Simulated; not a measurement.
**Be2H3Br: from a guess to a relaxed structure**

Aim: relax a trial structure of Be2H3Br and see where it ends.

Method: DFT PBE, scalar-relativistic, plane waves, PAW.

**1. Starting point**

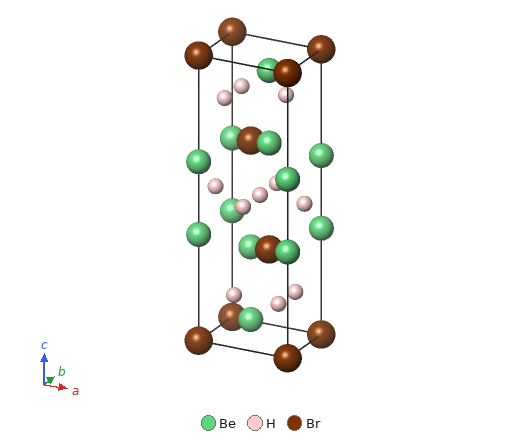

Start, viewed slightly off an axis; beryllium green, hydrogen pink, bromine brown. Atoms on the faces are drawn again on the opposite ones. The cell drawn here is the conventional one.

As a file:

```xyz
6
Lattice="2.3767 1.3722 3.6366 -2.3767 1.3722 3.6366 0.0000 -2.7444 3.6366" Properties=species:S:1:pos:R:3 pbc="T T T"
Be    0.0000    0.0000    4.0647
Be    0.0000    0.0000    6.8452
H     1.1884    0.6861    1.8183
H    -1.1884    0.6861    1.8183
H     0.0000   -1.3722    1.8183
Br    0.0000    0.0000    0.0000
```

Recipe of the guess: species swapped into a database cell of Dy2FeCo3 (R-3m, No. 166), with Be on the Dy sites, Br on the Fe sites and H on the Co sites. Its size is a rough estimate.

**2. A first look at the guess**

input.yaml

```yaml
crystal:
  lattice:
    - [2.37672569, 1.37220322, 3.63661053]
    - [-2.37672569, 1.37220322, 3.63661053]
    - [0.0, -2.74440643, 3.63661053]
  atoms:
    - { symbol: Be, position: [0.37256867, 0.37256867, 0.37256867] }
    - { symbol: Be, position: [0.62743133, 0.62743133, 0.62743133] }
    - { symbol: H, position: [0.5, 0.0, 0.0] }
    - { symbol: H, position: [0.0, 0.5, 0.0] }
    - { symbol: H, position: [0.0, 0.0, 0.5] }
    - { symbol: Br, position: [0.0, 0.0, 0.0] }
basis:
  ecutwfc: 420
kpoints:
  mp_grid: { grid: [6, 6, 6] }
hamiltonian:
  xc: pbe
scf:
  occupations: { method: gaussian, width: 0.1 }
  lower_state_search: "off"
output:
  forces: true
  stress: true
  eigenvalues: true
```

Started as:

```bash
$ dft run input.yaml --threads 1 --pin off --max-ram 2048MiB --backend cpu --events-out ev --progress --plain --runs-dir out
```

Log, cut to the lines that bear on the results:

```text
[...]
SCF converged after 7 iterations
Free energy (F): -3007.026731 eV
[...]
E sigma→0 (E₀):  -3007.019675 eV
Entropy (-TS):   -0.014112 eV (-2.352 meV/atom)
Fermi energy:    3.835740 eV
[...]
--- Forces (eV/Å), atoms counted from 1 ---
  atom   1  Be    -0.00000000     0.00000000     0.43532575
  atom   2  Be     0.00000000    -0.00000000    -0.43532575
  atom   3  H      0.00000000    -0.00000000     0.00000000
  atom   4  H      0.00000000    -0.00000000     0.00000000
  atom   5  H     -0.00000000     0.00000000    -0.00000000
  atom   6  Br     0.00000000    -0.00000000     0.00000000
[...]
--- Stress (GPa, compression-positive) ---
       -5.342945      -0.000000       0.000000
       -0.000000      -5.342945      -0.000000
        0.000000      -0.000000     -14.307907
  P = ⅓ Tr σ = -8.3313 GPa (-83.313 kbar)
--- Band table (eV; the first three rows and the last of 32) ---
  k-point 0: bands = ["-13.0905", "-1.6161", "-1.1059", "-1.1059", "-0.4549", "2.3894", "2.3894", "3.8870", "5.4628", "5.4628", "6.2204", "6.3516", "8.4914"]
[...]
```

Wall time 1.9 s (1 thread of Arm Neoverse V2, shared host); peak memory 0.32 GiB.

The probe gives pressure -8.3 GPa, largest force 0.44 eV/Å, gap on this mesh none (metal). A cheap, loose relaxation comes first.

**3. A loose first relaxation**

input.yaml, as its differences from that of step 2:

```diff
@@ -25 +25,6 @@
   eigenvalues: true
+relax:
+  adjacent_minimum: "off"
+  f_tol: 0.04
+  max_steps: 70
+  cell: { stress_tol: 0.4 }
```

Started as:

```bash
$ dft run input.yaml --threads 1 --pin off --max-ram 2048MiB --backend cpu --events-out ev --progress --plain --runs-dir out
```

Log:

```text
Warning: RAYON_NUM_THREADS=1 ignored (pool sized by the plan → 1); use --threads N
Engine: dft, aarch64-unknown-linux-gnu
Pseudopotentials: kind: paw
Pseudopotential: Be, paw, valence charge 2, recommended cutoff 420 eV (normal), Be.paw
Pseudopotential: H, paw, valence charge 1, recommended cutoff 420 eV (normal), H.paw
Pseudopotential: Br, paw, valence charge 7, recommended cutoff 420 eV (normal), Br.paw
Functional definition: PBE
  parameter kappa = 0.804
  parameter beta = 0.06672455060314922
  exchange = pbe_x(kappa = kappa, mu = beta*pi^2/3)
  correlation = pbe_c(beta = beta)
Crystal: 6 atoms, lattice volume = 71.162 Å³
Basis set: ecut = 420 eV, 1375 PW (Γ), exchange–correlation on 64×64×64 points (8 copies of the dense FFT grid, shifted against one another)
Bands: 13, of which v1, the nominal top of the filled ones, is band 7 counted from 1 (6 counted from 0)
Symmetry: 12 space group operations
Space group: R-3m (ITA 166), of the structure as read, at distance tolerance 4.1e-5 Å
k-points: 32 of 216
Non-local potential: Be, projectors of the file, l = 0: 2, l = 1: 2, l = 2: 1
Non-local potential: H, projectors of the file, l = 0: 2, l = 1: 1
Non-local potential: Br, projectors of the file, l = 0: 2, l = 1: 2, l = 2: 2
PAW form: soft (Blöchl's): semilocal exchange-correlation on the pseudo side does not see the compensation charge
PAW one-centre angular grid: Be, 110 points (default); XC on 64 Gauss nodes
PAW one-centre angular grid: H, 110 points (default); XC on 64 Gauss nodes
PAW one-centre angular grid: Br, 110 points (default); XC on 64 Gauss nodes
Initial density: superposition of atomic densities (neutral atoms: chi_scale 0, normalization atom), corrected by the library's trained network
Initial wavefunctions: pseudopotential atomic-orbital guess
Functional: x = pbe(κ = 0.804, μ = 0.2195149727645171), c = pbe(β = 0.06672455060314922)
SCF iter   1: F=—  HF=-3007.048444 eV  |F-HF|=—  |Δ(HF+E_count)|=         —  Δρ=9.70e-3  dr2=9.19e-2  ethr=1.77e-3  ⟨swp⟩=6.8  Hψ=2726  notcnv=0
preconditioner: auto → Kerker (q_TF=auto, 2.081 Å⁻¹)  [metal: Δε(μ)=0.018 eV  Ē_g=6.733 eV  σ=0.100 eV  W_gap=0.10  n_scr=14 (ndim 8)  ℏωp=15.2 eV  f_vac=0.000  D(μ)=2.16/eV (n_scr^D=14)]
SCF iter   2: F=—  HF=-3007.029417 eV  |F-HF|=—  |Δ(HF+E_count)|=   1.90e-2  Δρ=3.52e-3  dr2=1.33e-2  ethr=6.57e-4  ⟨swp⟩=1.0  Hψ=672  notcnv=0
SCF iter   3: F=—  HF=-3007.026700 eV  |F-HF|=—  |Δ(HF+E_count)|=   2.72e-3  Δρ=6.38e-4  dr2=2.40e-4  ethr=9.52e-5  ⟨swp⟩=1.7  Hψ=449  notcnv=0
SCF iter   4: F=—  HF=-3007.026721 eV  |F-HF|=—  |Δ(HF+E_count)|=   2.09e-5  Δρ=1.33e-4  dr2=2.64e-5  ethr=1.71e-6  ⟨swp⟩=2.5  Hψ=584  notcnv=0
SCF iter   5: F=—  HF=-3007.026730 eV  |F-HF|=—  |Δ(HF+E_count)|=   9.83e-6  Δρ=3.28e-5  dr2=9.40e-7  ethr=1.88e-7  ⟨swp⟩=2.0  Hψ=523  notcnv=0
SCF iter   6: F=—  HF=-3007.026731 eV  |F-HF|=—  |Δ(HF+E_count)|=   3.02e-7  Δρ=1.12e-5  dr2=1.12e-7  ethr=7.14e-10  ⟨swp⟩=9.6  Hψ=2357  notcnv=0
SCF iter   7: F=-3007.026731 eV  HF=-3007.026731 eV  |F-HF|=4.48e-10  |Δ(HF+E_count)|=   5.01e-9  Δρ=1.47e-6  dr2=1.67e-9  ethr=7.14e-10  ⟨swp⟩=4.0  Hψ=1187  notcnv=0
SCF 1 converged in 7 iterations: F = -3007.026731 eV  dr2 = 1.67e-9
relax step   1: F+E_penalty+E_count = -3007.02673076 eV  Δ(F+E_penalty+E_count) = +0.000e0 eV  max|allowed force component| = 4.353e-1 eV/Å  Δτ_max = 0.0000 Å  P = -8.331 GPa  Ω = 71.162 Å³  (7 SCF iters, dr2 threshold 1.00e-7 eV, accepted)
Crystal: 6 atoms, lattice volume = 65.445 Å³
Basis set: ecut = 420 eV, 1277 PW (Γ), exchange–correlation on 64×64×64 points (8 copies of the dense FFT grid, shifted against one another)
Initial density: handed on by an earlier stage of this run
Initial wavefunctions: those handed on with the density
iter 1 solved again at ethr=1.45e-3 eV; its pass at ethr=3.10e-3 eV (dr2=2.03e-1 eV) is discarded
SCF iter   1: F=—  HF=-3007.496279 eV  |F-HF|=—  |Δ(HF+E_count)|=         —  Δρ=1.08e-2  dr2=2.03e-1  ethr=1.45e-3  ⟨swp⟩=1.0  Hψ=3193  notcnv=0
preconditioner: auto → Kerker (q_TF=auto, 2.110 Å⁻¹)  [metal: Δε(μ)=0.024 eV  Ē_g=8.924 eV  σ=0.100 eV  W_gap=0.14  n_scr=14 (ndim 8)  ℏωp=17.2 eV  f_vac=0.000  D(μ)=2.75/eV (n_scr^D=20)]
SCF iter   2: F=—  HF=-3007.453475 eV  |F-HF|=—  |Δ(HF+E_count)|=   4.28e-2  Δρ=4.24e-3  dr2=3.01e-2  ethr=1.45e-3  ⟨swp⟩=1.0  Hψ=417  notcnv=0
SCF iter   3: F=—  HF=-3007.445616 eV  |F-HF|=—  |Δ(HF+E_count)|=   7.86e-3  Δρ=1.34e-3  dr2=1.85e-3  ethr=2.15e-4  ⟨swp⟩=1.2  Hψ=446  notcnv=0
SCF iter   4: F=—  HF=-3007.445080 eV  |F-HF|=—  |Δ(HF+E_count)|=   5.36e-4  Δρ=1.93e-4  dr2=2.16e-5  ethr=1.32e-5  ⟨swp⟩=2.0  Hψ=634  notcnv=0
SCF iter   5: F=—  HF=-3007.445081 eV  |F-HF|=—  |Δ(HF+E_count)|=   9.04e-7  Δρ=5.52e-5  dr2=1.47e-6  ethr=1.55e-7  ⟨swp⟩=2.2  Hψ=606  notcnv=0
SCF iter   6: F=-3007.445082 eV  HF=-3007.445082 eV  |F-HF|=2.11e-10  |Δ(HF+E_count)|=   8.55e-7  Δρ=6.79e-6  dr2=3.21e-8  ethr=4.29e-9  ⟨swp⟩=7.5  Hψ=2273  notcnv=0
SCF 2 converged in 6 iterations: F = -3007.445082 eV  dr2 = 3.21e-8
relax step   2: F+E_penalty+E_count = -3007.44508174 eV  Δ(F+E_penalty+E_count) = -4.184e-1 eV  max|allowed force component| = 5.098e-1 eV/Å  Δτ_max = 0.0637 Å  P = -6.310 GPa  Ω = 65.445 Å³  energy of the carried Pulay correction = +2.864e-3 eV  (6 SCF iters, dr2 threshold 6.00e-7 eV, accepted)
Crystal: 6 atoms, lattice volume = 61.359 Å³
Basis set: ecut = 420 eV, 1217 PW (Γ), exchange–correlation on 64×64×64 points (8 copies of the dense FFT grid, shifted against one another)
iter 1 solved again at ethr=1.63e-3 eV; its pass at ethr=3.10e-3 eV (dr2=2.28e-1 eV) is discarded
SCF iter   1: F=—  HF=-3007.841313 eV  |F-HF|=—  |Δ(HF+E_count)|=         —  Δρ=1.27e-2  dr2=2.30e-1  ethr=1.63e-3  ⟨swp⟩=1.0  Hψ=3202  notcnv=0
preconditioner: auto → Kerker (q_TF=auto, 2.133 Å⁻¹)  [metal: Δε(μ)=0.052 eV  Ē_g=9.284 eV  σ=0.100 eV  W_gap=0.28  n_scr=14 (ndim 8)  ℏωp=17.7 eV  f_vac=0.000  D(μ)=1.59/eV (n_scr^D=14)]
SCF iter   2: F=—  HF=-3007.789943 eV  |F-HF|=—  |Δ(HF+E_count)|=   5.14e-2  Δρ=5.89e-3  dr2=5.02e-2  ethr=1.63e-3  ⟨swp⟩=1.0  Hψ=416  notcnv=0
SCF iter   3: F=—  HF=-3007.774810 eV  |F-HF|=—  |Δ(HF+E_count)|=   1.51e-2  Δρ=1.03e-3  dr2=1.04e-3  ethr=3.59e-4  ⟨swp⟩=1.8  Hψ=531  notcnv=0
SCF iter   4: F=—  HF=-3007.774515 eV  |F-HF|=—  |Δ(HF+E_count)|=   2.95e-4  Δρ=2.20e-4  dr2=2.77e-5  ethr=7.40e-6  ⟨swp⟩=2.0  Hψ=672  notcnv=0  defer=1
SCF iter   5: F=—  HF=-3007.774528 eV  |F-HF|=—  |Δ(HF+E_count)|=   1.31e-5  Δρ=3.73e-5  dr2=8.56e-7  ethr=1.98e-7  ⟨swp⟩=2.5  Hψ=568  notcnv=0  defer=1
SCF iter   6: F=-3007.774528 eV  HF=-3007.774528 eV  |F-HF|=1.39e-9  |Δ(HF+E_count)|=   4.76e-8  Δρ=5.40e-6  dr2=2.04e-8  ethr=4.29e-9  ⟨swp⟩=8.4  Hψ=2323  notcnv=0
SCF 3 converged in 6 iterations: F = -3007.774528 eV  dr2 = 2.04e-8
relax step   3: F+E_penalty+E_count = -3007.77452845 eV  Δ(F+E_penalty+E_count) = -3.294e-1 eV  max|allowed force component| = 1.459e-1 eV/Å  Δτ_max = 0.0822 Å  P = -4.077 GPa  Ω = 61.359 Å³  energy of the carried Pulay correction = +5.064e-3 eV  (6 SCF iters, dr2 threshold 6.00e-7 eV, accepted)
[... from here on, the SCF cycles and remarks between the steps are left out ...]
relax step   4: F+E_penalty+E_count = -3007.96574134 eV  Δ(F+E_penalty+E_count) = -1.912e-1 eV  max|allowed force component| = 4.500e-1 eV/Å  Δτ_max = 0.0074 Å  P = -0.872 GPa  Ω = 58.222 Å³  energy of the carried Pulay correction = +6.847e-3 eV  (5 SCF iters, dr2 threshold 6.00e-7 eV, accepted)
relax step   5: F+E_penalty+E_count = -3008.16792365 eV  Δ(F+E_penalty+E_count) = -2.022e-1 eV  max|allowed force component| = 5.130e-1 eV/Å  Δτ_max = 0.0840 Å  P = +1.181 GPa  Ω = 56.231 Å³  energy of the carried Pulay correction = +8.025e-3 eV  (6 SCF iters, dr2 threshold 6.00e-7 eV, accepted)
relax step   6: F+E_penalty+E_count = -3008.35270734 eV  Δ(F+E_penalty+E_count) = -1.848e-1 eV  max|allowed force component| = 4.033e-1 eV/Å  Δτ_max = 0.1230 Å  P = +2.882 GPa  Ω = 55.285 Å³  energy of the carried Pulay correction = +8.598e-3 eV  (5 SCF iters, dr2 threshold 6.00e-7 eV, accepted)
relax step   7: F+E_penalty+E_count = -3008.51234374 eV  Δ(F+E_penalty+E_count) = -1.596e-1 eV  max|allowed force component| = 6.495e-2 eV/Å  Δτ_max = 0.1614 Å  P = +3.525 GPa  Ω = 55.975 Å³  energy of the carried Pulay correction = +8.179e-3 eV  (5 SCF iters, dr2 threshold 6.00e-7 eV, accepted)
relax step   8: F+E_penalty+E_count = -3008.59294490 eV  Δ(F+E_penalty+E_count) = -8.060e-2 eV  max|allowed force component| = 1.809e-2 eV/Å  Δτ_max = 0.0458 Å  P = +1.987 GPa  Ω = 59.196 Å³  energy of the carried Pulay correction = +6.285e-3 eV  (5 SCF iters, dr2 threshold 6.00e-7 eV, accepted)
relax step   9: F+E_penalty+E_count = -3008.61177965 eV  Δ(F+E_penalty+E_count) = -1.883e-2 eV  max|allowed force component| = 2.553e-2 eV/Å  Δτ_max = 0.0055 Å  P = -0.216 GPa  Ω = 62.332 Å³  energy of the carried Pulay correction = +4.528e-3 eV  (5 SCF iters, dr2 threshold 6.00e-7 eV, accepted)
relax step  10: F+E_penalty+E_count = -3008.61354372 eV  Δ(F+E_penalty+E_count) = -1.764e-3 eV  max|allowed force component| = 2.363e-2 eV/Å  Δτ_max = 0.0148 Å  P = +0.051 GPa  Ω = 63.170 Å³  energy of the carried Pulay correction = +4.073e-3 eV  (5 SCF iters, dr2 threshold 6.00e-7 eV, accepted)
relax step  11: F+E_penalty+E_count = -3008.61544804 eV  Δ(F+E_penalty+E_count) = -1.904e-3 eV  max|allowed force component| = 1.297e-2 eV/Å  Δτ_max = 0.0004 Å  P = +0.001 GPa  Ω = 62.773 Å³  energy of the carried Pulay correction = +4.288e-3 eV  (4 SCF iters, dr2 threshold 6.00e-7 eV, accepted)
Basis set: ecut = 420 eV, 1215 PW (Γ), exchange–correlation on 54×54×54 points (8 copies of the dense FFT grid, shifted against one another)
Initial wavefunctions: pseudopotential atomic-orbital guess (no wavefunctions were taken with the density)
iter 1 solved again at ethr=7.71e-7 eV; its pass at ethr=3.10e-3 eV (dr2=1.08e-4 eV) is discarded
SCF iter   1: F=—  HF=-3008.629429 eV  |F-HF|=—  |Δ(HF+E_count)|=         —  Δρ=7.98e-4  dr2=3.64e-5  ethr=7.71e-7  ⟨swp⟩=3.1  Hψ=3906  notcnv=0
preconditioner: auto → none  [metal: Δε(μ)=0.039 eV  Ē_g=8.098 eV  σ=0.100 eV  W_gap=0.21  n_scr=6 (ndim 8)  ℏωp=16.2 eV  f_vac=0.000  D(μ)=0.95/eV (n_scr^D=6)]
SCF iter   2: F=—  HF=-3008.629988 eV  |F-HF|=—  |Δ(HF+E_count)|=   5.59e-4  Δρ=4.03e-4  dr2=8.38e-6  ethr=2.60e-7  ⟨swp⟩=2.5  Hψ=581  notcnv=0
SCF iter   3: F=—  HF=-3008.630223 eV  |F-HF|=—  |Δ(HF+E_count)|=   2.34e-4  Δρ=3.79e-5  dr2=5.84e-7  ethr=5.98e-8  ⟨swp⟩=2.0  Hψ=640  notcnv=0
SCF iter   4: F=—  HF=-3008.630223 eV  |F-HF|=—  |Δ(HF+E_count)|=   3.23e-8  Δρ=6.49e-6  dr2=2.21e-8  ethr=4.17e-9  ⟨swp⟩=2.3  Hψ=641  notcnv=0
SCF iter   5: F=-3008.630223 eV  HF=-3008.630223 eV  |F-HF|=4.06e-9  |Δ(HF+E_count)|=   1.27e-8  Δρ=1.92e-6  dr2=6.04e-10  ethr=2.74e-11  ⟨swp⟩=6.4  Hψ=1904  notcnv=0
SCF 12 converged in 5 iterations: F = -3008.630223 eV  dr2 = 6.04e-10
relax step  12: F+E_penalty+E_count = -3008.63022286 eV  Δ(F+E_penalty+E_count) = -1.477e-2 eV  max|allowed force component| = 1.233e-2 eV/Å  Δτ_max = 0.0000 Å  P = +0.206 GPa  Ω = 62.773 Å³  stress off target by 3.63e-1 GPa  SCF on the basis re-selected at this cell (its energy is not comparable with the rows above)  (5 SCF iters)
basis re-selected at this cell: Δ(F+E_penalty+E_count) = -1.477e-2 eV, ΔP = +0.205 GPa vs the last step (what re-selecting the basis moved, of the pressure what is left beyond the Pulay correction that the steps carried, after the strain that the cell walked since its last selection, with what the two solves' SCF thresholds leave and, on support functions, any second-order correction that the steps lacked; it is no measure of the basis error at this ecutwfc). The dense FFT grid was sized anew with the basis: this SCF ran on 27×27×27 points, the steps before it on 32×32×32, so part of this shift can come from that change (see relax.cell in the input reference). This SCF's stress stands 3.63e-1 GPa from its target on what of the cell is left free (relax.cell.stress_tol is 4.00e-1 GPa) and its largest allowed force component is 1.23e-2 eV/Å (relax.f_tol is 4.00e-2 eV/Å): within both
SCF converged after 5 iterations
Free energy (F): -3008.630223 eV
Harris-Foulkes:  -3008.630223 eV  (|F-HF|=4.06e-9)
Internal energy: -3008.625455 eV  (E = F + TS)
E sigma→0 (E₀):  -3008.627839 eV
Entropy (-TS):   -0.004768 eV (-0.795 meV/atom)
Fermi energy:    5.314899 eV
--- Per-component energies (eV) ---
  E_band       = -21.289224
  E_kinetic    = 199.758644
  E_local      = -255.487944  (includes V_loc(G=0)·N_el)
  E_nonlocal   = 85.358264
  E_hartree    = 68.318326
  E_xc         = -323.337691
  E_vxc        = -170.774178  (∫ρ·V_xc dr)
  E_paw        = -2367.836181  (= ΣΔE_a)
  E_vpaw       = -16.777748  (= ΣTr[D̂ρ^β])
  E_aug_tail   = -0.003000  (compensation charges beyond the density's cutoff)
  E_ewald      = -415.395873
  E_smearing   = -0.004768  (= −TS)
  E_closure    = 0.000000  (closes the sum)
  Σ components = -3008.630223   (vs F -3008.630223, Δ=0.00e0)
--- Forces (eV/Å), atoms counted from 1 ---
  atom   1  Be     0.00000000     0.00000000     0.01232552
  atom   2  Be     0.00000000    -0.00000000    -0.01232552
  atom   3  H      0.00000000    -0.00000000    -0.00000000
  atom   4  H     -0.00000000     0.00000000    -0.00000000
  atom   5  H      0.00000000     0.00000000    -0.00000000
  atom   6  Br     0.00000000     0.00000000     0.00000000
  max |Σ_I F_I| component: 1.85e-17 eV/Å
--- Stress (GPa, compression-positive) ---
        0.362549       0.000000       0.000000
        0.000000       0.362549      -0.000000
        0.000000      -0.000000      -0.105951
  P = ⅓ Tr σ = 0.2064 GPa (2.064 kbar)
--- Band table (eV; the first three rows and the last of 32) ---
  k-point 0: bands = ["-13.1477", "-1.0754", "-0.4303", "-0.1034", "-0.1034", "1.0936", "1.0936", "5.5480", "9.0314", "9.2314", "9.2314", "10.3650", "10.3650"]
  k-point 1: bands = ["-13.0771", "-2.3541", "-0.6639", "-0.0492", "0.1967", "1.2013", "2.9512", "5.1808", "8.3959", "8.9427", "8.9892", "9.5512", "10.8523"]
  k-point 2: bands = ["-12.9267", "-3.7703", "-0.5382", "0.0664", "0.6029", "1.4374", "3.7590", "6.3289", "7.3220", "7.9920", "8.8662", "9.2893", "10.8065"]
  k-point 31: bands = ["-12.2641", "-4.1629", "-3.0470", "-3.0470", "2.9353", "3.6061", "3.9374", "3.9374", "8.3388", "8.3388", "8.3949", "13.1514", "13.7911"]
--- Relaxed structure (11 steps of the walk, 11 accepted, 1 SCFs on fresh bases) ---
  F+E_penalty+E_count = -3008.63022286 eV   max|allowed force component| = 1.233e-2 eV/Å   (the final SCF, on the basis selected at the relaxed cell)
  cell:  # Å, volume = 62.7726 Å³
    - [2.7266276840559738, 1.5742192284866707, 2.437405457854309]
    - [-2.7266276840559738, 1.5742192284866707, 2.437405457854309]
    - [-6.259333353648241e-33, -3.1484384536221355, 2.4374054600187134]
  atoms:
    - { symbol: Be, position: [0.3477532748275798, 0.3477532748275798, 0.3477532748275797] }
    - { symbol: Be, position: [0.6522467251724202, 0.6522467251724202, 0.6522467251724202] }
    - { symbol: H, position: [0.5, 2.7755575615628914e-17, 0.0] }
    - { symbol: H, position: [2.7755575615628914e-17, 0.5, 0.0] }
    - { symbol: H, position: [2.7755575615628914e-17, 2.7755575615628914e-17, 0.5] }
    - { symbol: Br, position: [-1.855064420139525e-19, -1.855064420139527e-19, -1.8550644588402625e-19] }
```

It took 25 s on 1 thread of Arm Neoverse V2, shared host; peak memory 0.34 GiB.

The steps of the relaxation:

| step | E - E(step 1) (eV/cell) | largest force component (eV/Å) | pressure (GPa) | volume (Å³) |
| --- | --- | --- | --- | --- |
| 1 | 0.0000 | 0.4353 | -8.33 | 71.16 |
| 2 | -0.4184 | 0.5098 | -6.31 | 65.45 |
| 3 | -0.7478 | 0.1459 | -4.08 | 61.36 |
| 4 | -0.9390 | 0.4500 | -0.87 | 58.22 |
| 5 | -1.1412 | 0.5130 | 1.18 | 56.23 |
| 6 | -1.3260 | 0.4033 | 2.88 | 55.28 |
| 7 | -1.4856 | 0.0649 | 3.52 | 55.97 |
| 8 | -1.5662 | 0.0181 | 1.99 | 59.20 |
| 9 | -1.5850 | 0.0255 | -0.22 | 62.33 |
| 10 | -1.5868 | 0.0236 | 0.05 | 63.17 |
| 11 | -1.5887 | 0.0130 | 0.00 | 62.77 |
| 12 | -1.6035 | 0.0123 | 0.21 | 62.77 |

Step 1 is the start. Step 12 repeats the geometry before it on a plane-wave basis chosen anew for that cell, so its energy need not be comparable with the rows above.

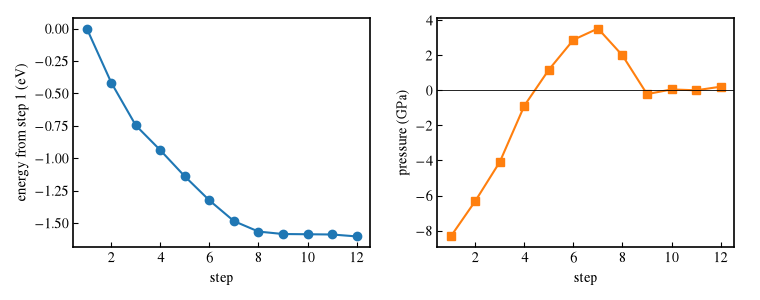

Energy and pressure along the relaxation.

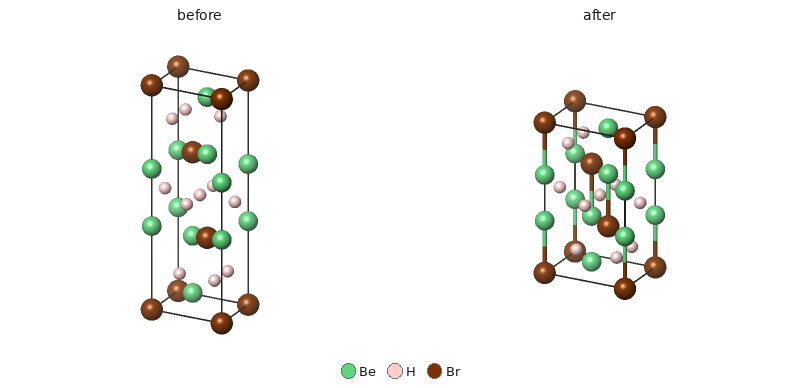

The structure before (left) and after (right) the relaxation, drawn at the same scale.

Lengths and angles in the start's conventional setting:

|  | before | after | change |
| --- | --- | --- | --- |
| a (Å) | 4.753 | 5.453 | +14.7 % |
| b (Å) | 4.753 | 5.453 | +14.7 % |
| c (Å) | 10.910 | 7.312 | -33.0 % |
| volume (Å³/atom) | 11.86 | 10.46 | -11.8 % |
| shortest distance (Å) | 2.278 | 1.991 | -12.6 % |
| space group (0.01 Å) | R-3m | R-3m | same |

The run keeps the 12 symmetry operations of the start, so it could not have lowered the symmetry.

(Continued in part 2 of 3.)
